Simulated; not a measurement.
# Relaxation around a Na interstitial in CaO

A Na interstitial in CaO, a crystal with space group Fm3̄m: neutral, in a supercell of 55 atoms whose total spin moment was set to 1 μB. The atoms were relaxed with r²SCAN.

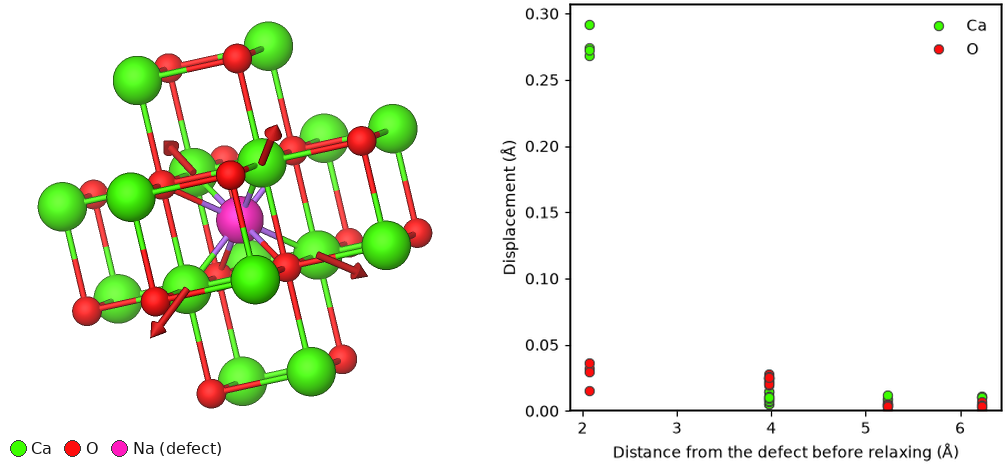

Left: the surroundings of the defect before relaxing, with arrows 5 times as long as the displacements. Right: how far each other atom moves.

The nearest neighbours of the Na atom are four O and four Ca. Their distance from it grows from 2.08 to 2.23 Å on average. They don't all do so alike: afterwards they lie between 2.10 and 2.35 Å away. The largest displacement of another atom is 0.29 Å; beyond 5.1 Å, half the shortest distance between a defect and its periodic image, no atom moves by more than 0.02 Å.

The run (relaxation of atoms, r2SCAN, spin-polarised, NaCa27O27, 55 atoms, k-mesh 1×1×1, cutoff 500 eV) took 6.3 min on 4 threads of Arm Neoverse V1, shared host.
